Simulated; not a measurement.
## The self-interstitial O_i (4-fold void) in La2O3 (P-3m1) at charge 0

Aim: the structure, spin and electronic states of O_i (4-fold void) in La2O3 (P-3m1) with charge 0. The model is a cell of 40 host atoms with 1 O put in.

Main program and level: unnamed code; plane-wave PAW DFT, PBEsol; relaxation and single points of a defect supercell.

## Step 1: Set-up

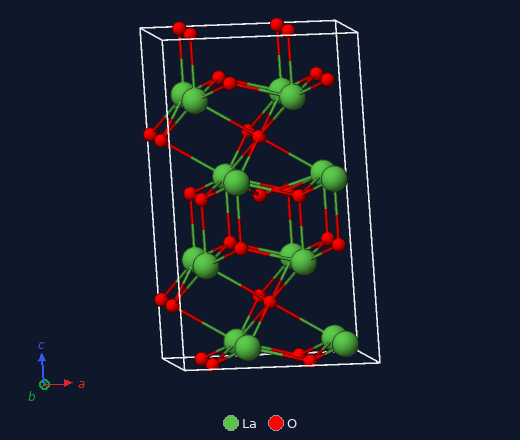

The cell as given, slightly off an axis (lanthanum green, oxygen red). Some periodic images of atoms are drawn too.

The cell holds 41 atoms: 16 La and 25 O. Its edges and angles: a = 7.812 Å, b = 7.812 Å, c = 12.083 Å, α = 90.0°, β = 90.0°, γ = 120.0°. It derives from La2O3 (space group P-3m1). Nearest the centre at fractional (0.486, 0.014, 0.322): O41 at 0.00 Å, O30 at 2.15 Å, O24 at 2.16 Å, O14 at 2.16 Å, La1 at 2.17 Å, O34 at 2.45 Å, La21 at 2.45 Å, La11 at 2.45 Å.

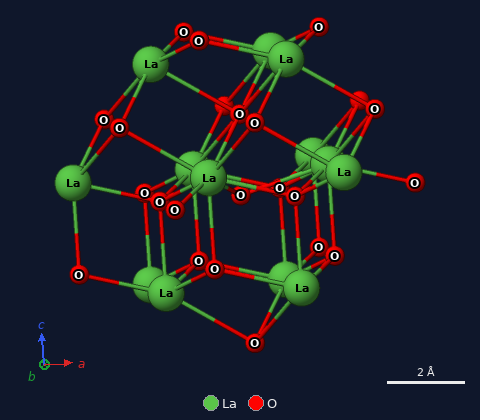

The atoms within 5 Å of the centre.

Screening for the image-charge correction: ε∞ = (4.91, 4.91, 4.84), ε0 = (26.37, 26.37, 27.13), computed on the host (DFPT, PBEsol).

The cell's shortest repeat is 7.8 Å.

## Step 2: Geometry, PBEsol

Random displacements of about 0.03 Å break the site symmetry at the start, so that the relaxation can reach a distorted minimum if there is one. Forces are taken at the zone centre alone.

A first try with fixed occupations did not converge (60 cycles in all, 13 s). This run has a Fermi–Dirac width of 0.01 eV.

Input file q0.relax_smeared/input.yaml:

```yaml
crystal:
  lattice:
    - [7.81171718, -6.0e-08, 0.0]
    - [-3.90585854, 6.76514556, 0.0]
    - [0.0, 0.0, 12.08268196]
  atoms:
    - { symbol: La, position: [0.33333333, 0.16666667, 0.37730121] }
    - { symbol: La, position: [0.16666667, 0.33333333, 0.12269879] }
    - { symbol: O, position: [0.33333333, 0.16666667, 0.17701434] }
    - { symbol: O, position: [0.16666667, 0.33333333, 0.32298566] }
    - { symbol: O, position: [0.0, 0.0, 0.0] }
    - { symbol: La, position: [0.33333333, 0.16666667, 0.87730121] }
    - { symbol: La, position: [0.16666667, 0.33333333, 0.62269879] }
    - { symbol: O, position: [0.33333333, 0.16666667, 0.67701434] }
    - { symbol: O, position: [0.16666667, 0.33333333, 0.82298566] }
    - { symbol: O, position: [0.0, 0.0, 0.5] }
    - { symbol: La, position: [0.33333333, 0.66666667, 0.37730121] }
    - { symbol: La, position: [0.16666667, 0.83333333, 0.12269879] }
    - { symbol: O, position: [0.33333333, 0.66666667, 0.17701434] }
    - { symbol: O, position: [0.16666667, 0.83333333, 0.32298566] }
    - { symbol: O, position: [0.0, 0.5, 0.0] }
    - { symbol: La, position: [0.33333333, 0.66666667, 0.87730121] }
    - { symbol: La, position: [0.16666667, 0.83333333, 0.62269879] }
    - { symbol: O, position: [0.33333333, 0.66666667, 0.67701434] }
    - { symbol: O, position: [0.16666667, 0.83333333, 0.82298566] }
    - { symbol: O, position: [0.0, 0.5, 0.5] }
    - { symbol: La, position: [0.83333333, 0.16666667, 0.37730121] }
    - { symbol: La, position: [0.66666667, 0.33333333, 0.12269879] }
    - { symbol: O, position: [0.83333333, 0.16666667, 0.17701434] }
    - { symbol: O, position: [0.66666667, 0.33333333, 0.32298566] }
    - { symbol: O, position: [0.5, 0.0, 0.0] }
    - { symbol: La, position: [0.83333333, 0.16666667, 0.87730121] }
    - { symbol: La, position: [0.66666667, 0.33333333, 0.62269879] }
    - { symbol: O, position: [0.83333333, 0.16666667, 0.67701434] }
    - { symbol: O, position: [0.66666667, 0.33333333, 0.82298566] }
    - { symbol: O, position: [0.5, 0.0, 0.5] }
    - { symbol: La, position: [0.83333333, 0.66666667, 0.37730121] }
    - { symbol: La, position: [0.66666667, 0.83333333, 0.12269879] }
    - { symbol: O, position: [0.83333333, 0.66666667, 0.17701434] }
    - { symbol: O, position: [0.66666667, 0.83333333, 0.32298566] }
    - { symbol: O, position: [0.5, 0.5, 0.0] }
    - { symbol: La, position: [0.83333333, 0.66666667, 0.87730121] }
    - { symbol: La, position: [0.66666667, 0.83333333, 0.62269879] }
    - { symbol: O, position: [0.83333333, 0.66666667, 0.67701434] }
    - { symbol: O, position: [0.66666667, 0.83333333, 0.82298566] }
    - { symbol: O, position: [0.5, 0.5, 0.5] }
    - { symbol: O, position: [0.485695, 0.014305, 0.32249] }
  host:
    repeats: [2, 2, 2]
    atoms:
      - { symbol: La, position: [0.66666667, 0.33333333, 0.75460243] }
      - { symbol: La, position: [0.33333333, 0.66666667, 0.24539757] }
      - { symbol: O, position: [0.66666667, 0.33333333, 0.35402868] }
      - { symbol: O, position: [0.33333333, 0.66666667, 0.64597132] }
      - { symbol: O, position: [0.0, 0.0, 0.0] }
basis:
  ecutwfc: 420
  xc_grid: 2
hamiltonian:
  xc: pbesol
kpoints:
  mp_grid: { grid: [1, 1, 1] }
scf:
  occupations: { method: fermi_dirac, width: 0.01 }
  max_iter: 60
output:
  forces: true
  charged_corrections:
    epsilon: [4.91, 4.91, 4.84]
    static_epsilon: [26.37, 26.37, 27.13]
    defect_position: [0.485695, 0.014305, 0.32249]
relax:
  f_tol: 0.02
  max_steps: 80
  random_displacement: { amplitude: 0.03, seed: 4732 }
checkpoint:
  write: "../q0.relax_smeared.run"
  compress: false
  write_wavefunctions: true
  write_every: 100000
```

Command:

```console
$ dft run input.yaml --threads 4 --pin off --max-ram 6594MiB --backend cpu --events-out ev --progress --plain --runs-dir out
```

Numbers of over 12 decimals in the logs are rounded to 6 here.

The log of the run:

```text
[... repeated set-up lines and file paths are left out, and long positions are rounded to six places ...]
Engine: dft, aarch64-unknown-linux-gnu
Pseudopotentials: kind: paw
Pseudopotential: La, paw, valence charge 11, recommended cutoff 420 eV (normal), La.paw
Pseudopotential: O, paw, valence charge 6, recommended cutoff 420 eV (normal), O.paw
Functional definition: PBEsol
  exchange = pbesol_x
  correlation = pbesol_c
Crystal: 41 atoms, lattice volume = 638.538 Å³
Basis set: ecut = 420 eV, 12383 PW (Γ), exchange–correlation on 108×108×162 points (8 copies of the dense FFT grid, shifted against one another)
Bands: 204, of which v1, the nominal top of the filled ones, is band 163 counted from 1 (162 counted from 0)
Symmetry: 1 space group operations
k-points: 1
Non-local potential: La, projectors of the file, l = 0: 3, l = 1: 2, l = 2: 2, l = 3: 3
Non-local potential: O, projectors of the file, l = 0: 2, l = 1: 2, l = 2: 1
PAW form: soft (Blöchl's): semilocal exchange-correlation on the pseudo side does not see the compensation charge
PAW frozen core: La, regenerated for the run's functional, and the local potential with it (the file was generated under x = pbe(κ = 0.804, μ = 0.219515), c = pbe(β = 0.066725))
PAW frozen core: O, regenerated for the run's functional, and the local potential with it (the file was generated under x = pbe(κ = 0.804, μ = 0.219515), c = pbe(β = 0.066725))
PAW one-centre angular grid: La, 590 points (default); XC on 64 Gauss nodes
PAW one-centre angular grid: O, 110 points (default); XC on 64 Gauss nodes
Initial density: superposition of atomic densities (neutral atoms: chi_scale 0, normalization atom), corrected by the library's trained network
Initial wavefunctions: pseudopotential atomic-orbital guess
Functional: x = pbesol(κ = 0.804, μ = 0.123457), c = pbesol(β = 0.046)
SCF iter   1: F=—  HF=-112671.318255 eV  |F-HF|=—  |Δ(HF+E_count)|=         —  Δρ=2.64e-2  dr2=5.02e0  ethr=1.77e-3  ⟨swp⟩=7.0  Hψ=818  notcnv=0  defer=21
preconditioner: auto → LDOS  [insulator: Δε(μ)=0.106 eV  Ē_g=12.250 eV  σ=0.010 eV  W_gap=0.99  n_scr=146 (ndim 8)  ℏωp=25.2 eV  f_vac=0.020  D(μ)=1.95/eV (n_scr^D=2)  ε∞_Penn≈5.2  β→1.0]
SCF iter   2: F=—  HF=-112673.898387 eV  |F-HF|=—  |Δ(HF+E_count)|=    2.58e0  Δρ=4.67e-2  dr2=1.61e1  ethr=1.54e-3  ⟨swp⟩=22.0  Hψ=1162  notcnv=0  defer=32  recentre
SCF iter   3: F=—  HF=-112670.896132 eV  |F-HF|=—  |Δ(HF+E_count)|=    3.00e0  Δρ=3.09e-2  dr2=4.97e0  ethr=1.54e-3  ⟨swp⟩=6.0  Hψ=398  notcnv=0  defer=36
SCF iter   4: F=—  HF=-112670.698679 eV  |F-HF|=—  |Δ(HF+E_count)|=   1.97e-1  Δρ=1.85e-2  dr2=2.02e0  ethr=1.52e-3  ⟨swp⟩=3.0  Hψ=242  notcnv=0  defer=36
SCF iter   5: F=—  HF=-112670.637694 eV  |F-HF|=—  |Δ(HF+E_count)|=   6.10e-2  Δρ=1.09e-2  dr2=4.66e-1  ethr=6.21e-4  ⟨swp⟩=1.0  Hψ=168  notcnv=0  defer=36
SCF iter   6: F=—  HF=-112670.634079 eV  |F-HF|=—  |Δ(HF+E_count)|=   3.61e-3  Δρ=9.85e-3  dr2=2.19e-1  ethr=1.43e-4  ⟨swp⟩=1.0  Hψ=168  notcnv=0  defer=36
SCF iter   7: F=—  HF=-112670.653304 eV  |F-HF|=—  |Δ(HF+E_count)|=   1.92e-2  Δρ=1.68e-2  dr2=1.41e0  ethr=6.71e-5  ⟨swp⟩=2.0  Hψ=172  notcnv=0  defer=36  recentre
SCF iter   8: F=—  HF=-112670.629090 eV  |F-HF|=—  |Δ(HF+E_count)|=   2.42e-2  Δρ=9.86e-3  dr2=4.25e-1  ethr=6.71e-5  ⟨swp⟩=1.0  Hψ=168  notcnv=0  defer=36
SCF iter   9: F=—  HF=-112670.624533 eV  |F-HF|=—  |Δ(HF+E_count)|=   4.56e-3  Δρ=6.36e-3  dr2=1.52e-1  ethr=6.71e-5  ⟨swp⟩=2.0  Hψ=169  notcnv=0  defer=36
SCF iter  10: F=—  HF=-112670.624288 eV  |F-HF|=—  |Δ(HF+E_count)|=   2.44e-4  Δρ=7.93e-3  dr2=2.76e-1  ethr=4.66e-5  ⟨swp⟩=1.0  Hψ=235  notcnv=0  defer=36
SCF iter  11: F=—  HF=-112670.621201 eV  |F-HF|=—  |Δ(HF+E_count)|=   3.09e-3  Δρ=3.44e-3  dr2=5.54e-2  ethr=4.66e-5  ⟨swp⟩=1.0  Hψ=168  notcnv=0  defer=36
SCF iter  12: F=—  HF=-112670.620540 eV  |F-HF|=—  |Δ(HF+E_count)|=   6.61e-4  Δρ=2.51e-4  dr2=2.08e-4  ethr=1.70e-5  ⟨swp⟩=1.0  Hψ=168  notcnv=0  defer=36
SCF iter  13: F=—  HF=-112670.621792 eV  |F-HF|=—  |Δ(HF+E_count)|=   1.25e-3  Δρ=3.06e-4  dr2=5.59e-4  ethr=6.37e-8  ⟨swp⟩=2.0  Hψ=321  notcnv=0  defer=36
SCF iter  14: F=—  HF=-112670.621788 eV  |F-HF|=—  |Δ(HF+E_count)|=   3.84e-6  Δρ=1.94e-4  dr2=1.72e-4  ethr=6.37e-8  ⟨swp⟩=1.0  Hψ=168  notcnv=0  defer=36
SCF iter  15: F=-112670.621788 eV  HF=-112670.621788 eV  |F-HF|=8.19e-8  |Δ(HF+E_count)|=   3.72e-7  Δρ=2.44e-5  dr2=2.75e-6  ethr=3.07e-9  ⟨swp⟩=2.0  Hψ=539  notcnv=0
SCF 1 converged in 15 iterations: F = -112670.621788 eV  dr2 = 2.75e-6
  greatest PAW one-centre occupation: 0.973 electrons in one spin orbital (limit 2), on the La atom at site 30 (counted from 0), in its partial waves of l = 0
relax step   1: F+E_penalty+E_count = -112670.62178769 eV  Δ(F+E_penalty+E_count) = +0.000e0 eV  max|allowed force component| = 1.689e0 eV/Å  Δτ_max = 0.0000 Å  (15 SCF iters, dr2 threshold 1.00e-5 eV, accepted)
[... the SCF cycles and remarks between the steps are left out from here to the last step ...]
relax step   2: F+E_penalty+E_count = -112671.30759032 eV  Δ(F+E_penalty+E_count) = -6.858e-1 eV  max|allowed force component| = 1.476e0 eV/Å  Δτ_max = 0.1948 Å  (14 SCF iters, dr2 threshold 1.00e-4 eV, accepted)
relax step   3: F+E_penalty+E_count = -112671.82317424 eV  Δ(F+E_penalty+E_count) = -5.156e-1 eV  max|allowed force component| = 9.426e-1 eV/Å  Δτ_max = 0.2000 Å  (13 SCF iters, dr2 threshold 1.00e-4 eV, accepted)
relax step   4: F+E_penalty+E_count = -112672.14500489 eV  Δ(F+E_penalty+E_count) = -3.218e-1 eV  max|allowed force component| = 8.641e-1 eV/Å  Δτ_max = 0.1950 Å  (8 SCF iters, dr2 threshold 1.00e-4 eV, accepted)
relax step   5: F+E_penalty+E_count = -112672.49032393 eV  Δ(F+E_penalty+E_count) = -3.453e-1 eV  max|allowed force component| = 1.824e0 eV/Å  Δτ_max = 0.1747 Å  (7 SCF iters, dr2 threshold 1.00e-4 eV, accepted)
relax step   6: F+E_penalty+E_count = -112672.79866747 eV  Δ(F+E_penalty+E_count) = -3.083e-1 eV  max|allowed force component| = 1.994e0 eV/Å  Δτ_max = 0.1986 Å  (7 SCF iters, dr2 threshold 1.00e-4 eV, accepted)
relax step   7: F+E_penalty+E_count = -112673.05439422 eV  Δ(F+E_penalty+E_count) = -2.557e-1 eV  max|allowed force component| = 6.440e-1 eV/Å  Δτ_max = 0.0856 Å  (6 SCF iters, dr2 threshold 1.00e-4 eV, accepted)
relax step   8: F+E_penalty+E_count = -112673.13880639 eV  Δ(F+E_penalty+E_count) = -8.441e-2 eV  max|allowed force component| = 5.272e-1 eV/Å  Δτ_max = 0.2000 Å  (6 SCF iters, dr2 threshold 4.33e-5 eV, accepted)
relax step   9: F+E_penalty+E_count = -112673.17337884 eV  Δ(F+E_penalty+E_count) = -3.457e-2 eV  max|allowed force component| = 2.555e-1 eV/Å  Δτ_max = 0.1133 Å  (6 SCF iters, dr2 threshold 2.90e-5 eV, accepted)
relax step  10: F+E_penalty+E_count = -112673.10654903 eV  Δ(F+E_penalty+E_count) = +6.683e-2 eV  max|allowed force component| = 4.226e-1 eV/Å  Δτ_max = 0.0680 Å  (6 SCF iters, dr2 threshold 1.53e-5 eV, rejected (line search))
relax step  11: F+E_penalty+E_count = -112673.20539525 eV  Δ(F+E_penalty+E_count) = -3.202e-2 eV  max|allowed force component| = 4.701e-2 eV/Å  Δτ_max = 0.0340 Å  (9 SCF iters, accepted)
SCF iter   1: F=—  HF=-112673.205881 eV  |F-HF|=—  |Δ(HF+E_count)|=         —  Δρ=1.11e-3  dr2=3.20e-3  ethr=7.78e-6  ⟨swp⟩=7.0  Hψ=623  notcnv=0  defer=37
SCF iter   2: F=—  HF=-112673.205374 eV  |F-HF|=—  |Δ(HF+E_count)|=   5.06e-4  Δρ=5.40e-4  dr2=7.11e-4  ethr=9.83e-7  ⟨swp⟩=2.0  Hψ=386  notcnv=0  defer=37
SCF iter   3: F=—  HF=-112673.205334 eV  |F-HF|=—  |Δ(HF+E_count)|=   4.09e-5  Δρ=2.31e-4  dr2=2.06e-4  ethr=2.18e-7  ⟨swp⟩=2.0  Hψ=318  notcnv=0  defer=37
SCF iter   4: F=—  HF=-112673.205309 eV  |F-HF|=—  |Δ(HF+E_count)|=   2.43e-5  Δρ=4.14e-5  dr2=8.81e-6  ethr=6.33e-8  ⟨swp⟩=2.0  Hψ=314  notcnv=0  defer=37
SCF iter   5: F=—  HF=-112673.206466 eV  |F-HF|=—  |Δ(HF+E_count)|=   1.16e-3  Δρ=2.31e-5  dr2=2.92e-6  ethr=2.70e-9  ⟨swp⟩=2.0  Hψ=314  notcnv=0  defer=37
SCF iter   6: F=—  HF=-112673.206466 eV  |F-HF|=—  |Δ(HF+E_count)|=   4.94e-7  Δρ=7.25e-6  dr2=2.01e-7  ethr=8.96e-10  ⟨swp⟩=2.0  Hψ=300  notcnv=0  defer=37
SCF iter   7: F=-112673.206466 eV  HF=-112673.206466 eV  |F-HF|=1.58e-8  |Δ(HF+E_count)|=   6.96e-8  Δρ=2.35e-6  dr2=2.99e-8  ethr=3.07e-11  ⟨swp⟩=4.0  Hψ=684  notcnv=0
SCF 12 converged in 7 iterations: F = -112673.206466 eV  dr2 = 2.99e-8
relax step  12: F+E_penalty+E_count = -112673.20646599 eV  Δ(F+E_penalty+E_count) = -1.071e-3 eV  max|allowed force component| = 9.962e-3 eV/Å  Δτ_max = 0.0113 Å  (7 SCF iters, accepted)
NSCF: frozen V_eff on 1 k-points
the band table was solved once a step of the walk had ended and its energy, with any forces and stress, was formed, with the checks that follow a solve (1118 applications of the Hamiltonian). They found nothing against the state; [...]
SCF converged after 7 iterations
Free energy (F): -112673.206466 eV
Harris-Foulkes:  -112673.206466 eV  (|F-HF|=1.58e-8)
Internal energy: -112673.206466 eV  (E = F + TS)
E sigma→0 (E₀):  -112673.206466 eV
Fermi energy:    11.984036 eV
--- Per-component energies (eV) ---
  E_band       = 67.791374
  E_kinetic    = 7485.295778
  E_local      = -12400.373927  (includes V_loc(G=0)·N_el)
  E_nonlocal   = 2780.255033
  E_hartree    = 4440.387959
  E_xc         = -4064.022611
  E_vxc        = -4731.202941  (∫ρ·V_xc dr)
  E_paw        = -89079.603834  (= ΣΔE_a)
  E_vpaw       = -1947.025533  (= ΣTr[D̂ρ^β])
  E_aug_tail   = 0.060388  (compensation charges beyond the density's cutoff)
  E_ewald      = -21838.799602
  E_core_change = 3.594349  (= ΣΔE_core)
  E_smearing   = -0.000000  (= −TS)
  E_closure    = -0.000000  (closes the sum)
  Σ components = -112673.206466   (vs F -112673.206466, Δ=0.00e0)
--- Forces (eV/Å), atoms counted from 1 ---
  atom   1  La     0.00765573     0.00552736    -0.00237070
  atom   2  La     0.00209536    -0.00166458    -0.00496953
  atom   3  O      0.00505904    -0.00279675     0.00814834
  [... 7 atoms left out ...]
  atom  11  La     0.00133502     0.00074553     0.00339746
  [... 2 atoms left out ...]
  atom  14  O     -0.00126588     0.00292124    -0.00314289
  [... 6 atoms left out ...]
  atom  21  La    -0.00789272     0.00468974    -0.00100571
  [... 1 atom left out ...]
  atom  23  O     -0.00482664    -0.00343487     0.00606815
  atom  24  O      0.00109087    -0.00208934     0.00538367
  [... 5 atoms left out ...]
  atom  30  O      0.00128639     0.00280548    -0.00378083
  [... 3 atoms left out ...]
  atom  34  O      0.00382838    -0.00186668    -0.00017864
  [... 6 atoms left out ...]
  atom  41  O      0.00148843    -0.00598472     0.00141928
  max |Σ_I F_I| component: 5.05e-5 eV/Å
--- Band table (eV) ---
  k-point 0: bands = ["-19.7165", "-19.5712", "-19.5377", "-19.5183", [... 196 left out ...] "15.3771", "15.3805", "15.4007", "15.4089"]
--- Relaxed structure (12 steps of the walk, 11 accepted, 0 SCFs on fresh bases) ---
  F+E_penalty+E_count = -112673.20646599 eV   max|allowed force component| = 9.962e-3 eV/Å
  atoms:
    - { symbol: La, position: [0.314112, 0.161458, 0.379825] }
    - { symbol: La, position: [0.172964, 0.347041, 0.121035] }
    - { symbol: O, position: [0.317561, 0.171166, 0.172305] }
    [... 7 atoms left out ...]
    - { symbol: La, position: [0.339597, 0.680188, 0.376333] }
    [... 2 atoms left out ...]
    - { symbol: O, position: [0.154719, 0.829335, 0.323327] }
    [... 6 atoms left out ...]
    - { symbol: La, position: [0.846230, 0.161511, 0.379769] }
    [... 1 atom left out ...]
    - { symbol: O, position: [0.852446, 0.171213, 0.172229] }
    - { symbol: O, position: [0.657507, 0.316254, 0.321571] }
    [... 5 atoms left out ...]
    - { symbol: O, position: [0.492722, -0.013603, 0.515226] }
    [... 3 atoms left out ...]
    - { symbol: O, position: [0.673605, 0.829486, 0.323167] }
    [... 6 atoms left out ...]
    - { symbol: O, position: [0.553575, 0.108344, 0.290473] }
```

The job ended after 53 s (4 threads of Arm Neoverse V1, shared host; peak memory 0.79 GiB; 3.3 min of CPU time).

The steps of the relaxation:

```csv
step,energy less that of the first step (eV),largest force component (eV/Å)
1,0.0000,1.6891
2,-0.6858,1.4760
3,-1.2014,0.9426
4,-1.5232,0.8641
5,-1.8685,1.8236
6,-2.1769,1.9938
7,-2.4326,0.6440
8,-2.5170,0.5272
9,-2.5516,0.2555
10,-2.4848,0.4226
11,-2.5836,0.0470
12,-2.5847,0.0100
```

Relaxation step 10 was tried and not accepted.

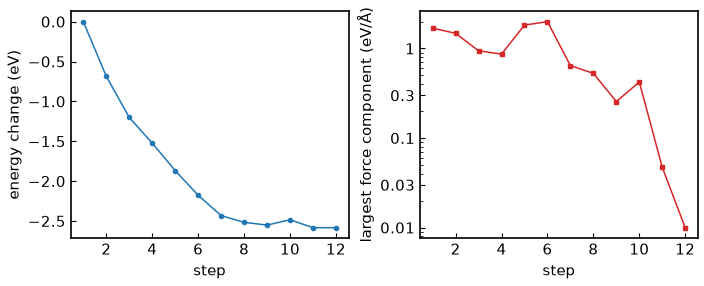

Energy and largest force along the relaxation.

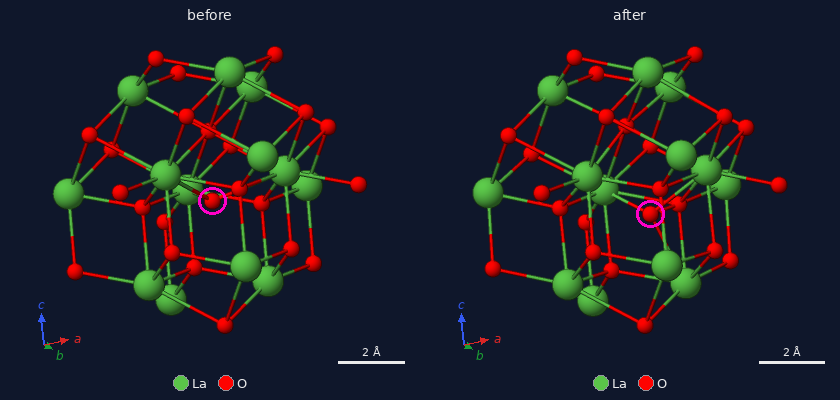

Before and after: the atoms that start within 5 Å of the centre. O41, which moves most, is ringed if it is among them.

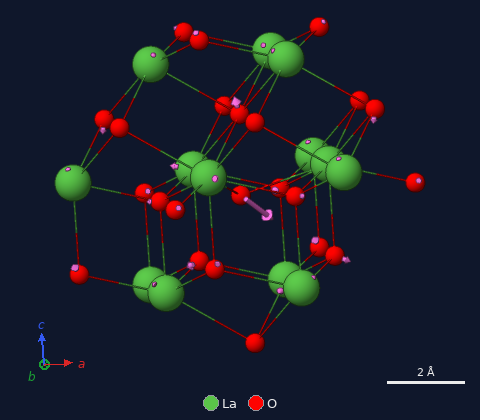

Displacements in the relaxation from the typed sites near the centre, exaggerated; the longest in the cell stands for 0.76 Å.

The atoms that moved most (Å, from the sites as typed, ahead of the random displacement):

```csv
atom,dx,dy,dz,length
O41,0.163,0.637,-0.388,0.763
O30,-0.004,-0.091,0.183,0.204
O3,-0.141,0.031,-0.058,0.155
O23,0.132,0.031,-0.059,0.148
O5,-0.003,-0.136,-0.039,0.142
O33,-0.004,-0.101,0.094,0.138
La1,-0.130,-0.035,0.029,0.137
La21,0.121,-0.034,0.029,0.129
```

The largest force component ends at 0.0100 eV/Å, within the tolerance of 0.02 eV/Å. The energy fell by 2.58 eV, counted from the randomly displaced start.

Neighbours of O41 at the end:

```csv
atom,distance (Å)
O24,1.456
La1,2.369
La21,2.369
La22,2.532
O3,2.566
O23,2.566
O34,2.797
O14,2.797
O30,2.838
```

Among the atoms that came to bonding distance: O24–O41 1.46 Å (from 2.16).

[end of part 1 of 2]

[Logs are printed without paths, hosts, clocks, repeated set-up lines and the standing remarks that a program may print on its own settings, such as how far it seeks lower states.]

[Hosts, paths, dates, database ids (printed as entryN), source tags and the programs' standing remarks are cut or masked in the printed files.]

[A defect's name tells the site on which it was built; relaxed atoms can leave that site.]

[For some hosts the program warned that the k-mesh of the response run may be too coarse for force constants and the static dielectric constant; such warnings are not shown here.]
